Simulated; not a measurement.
Consider CsSnBr3 (Pm-3m).

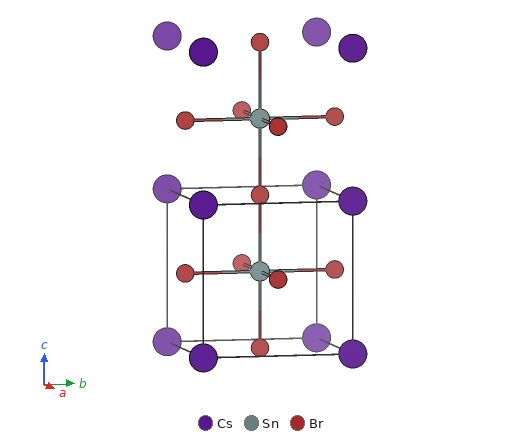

The structure (caesium purple, tin teal, bromine red). 1×1×2 cells are drawn. Some periodic images of atoms are drawn too.

```yaml
crystal:
  lattice:
    - [5.83901, 0.00000, 0.00000]
    - [0.00000, 5.83901, 0.00000]
    - [0.00000, 0.00000, 5.83901]
  atoms:
    - { symbol: Cs, position: [0.00000, 0.00000, 0.00000] }
    - { symbol: Sn, position: [0.50000, 0.50000, 0.50000] }
    - { symbol: Br, position: [0.50000, 0.00000, 0.50000] }
    - { symbol: Br, position: [0.50000, 0.50000, 0.00000] }
    - { symbol: Br, position: [0.00000, 0.50000, 0.50000] }
```

The cell and positions are those that the Materials Project relaxed with its own functionals (PBE, PBE+U or r2SCAN), kept fixed. Spin-orbit coupling is left out unless a run names it.

Gaps computed with an electronic-structure code without a self-energy: PBE 0.50 eV, HSE06 0.93 eV and HSE06+SOC 0.55 eV.

Estimate the G0W0@PBE gap with 4×4×4 mesh, 1576 empty bands, screening to 230 eV, hard PAW files.

About 1.18 eV: on its mesh the run moves the gap from 0.50 eV by +0.68 eV. Among the scalar-relativistic levels given, HSE06 is nearest (−0.25 eV). Bands and cutoff are finite, so the gap is not at the basis limit. The miss can reach some tenths of an eV and take either sign; the mesh is an error of its own. The 4×4×4 mesh is coarse for this cell (its supercell is 23 Å along the shortest edge). The RPA ε∞ on it, from the PBE start, is 23.31; such meshes misread the long-range screening, most where the gap is narrow. This is the ideal cubic cell; many perovskites, halides above all, are cubic only on average, and local tilts or off-centring can widen the gap. The many-body steps are scalar-relativistic: spin-orbit coupling is not in them.

Measured cost of this study's runs, whether or not they are used above (CsSnBr3, 5 atoms, k-mesh 4×4×4), all on 1 × NVIDIA H100 80GB HBM3 (shared by up to 3 runs) with 4 threads of AMD EPYC 7R13 (Zen 3), shared host:

| run | level | cutoff | empty bands | screening cutoff | frequencies | wall time |
| --- | --- | --- | --- | --- | --- | --- |
| SCF and bands | PBE | 420 eV | – | – | – | 22 s |
| SCF and bands | HSE06 | 420 eV | – | – | – | 20 s |
| SCF and bands | HSE06, spin-orbit | 420 eV | – | – | – | 45 s |
| G0W0 | PBE | 680 eV | 1576 | 230 eV | contour deformation | 98 s |

[Paths, hosts, dates, memory and timing lines, banners, echoed tables and standing remarks are left out of the program output.]

[Logs are printed without paths, hosts, clocks, repeated set-up lines and the standing remarks that a program may print on its own settings, such as how far it seeks lower states.]

[Runs of the session that timed out or met a known fault of the program may be left out.]

[Cells called generated may have been cut or substituted from an entry of the Crystallography Open Database or the Materials Project.]

[Hosts, paths, dates, database ids (printed as entryN), source tags and the programs' standing remarks are cut or masked in the printed files.]
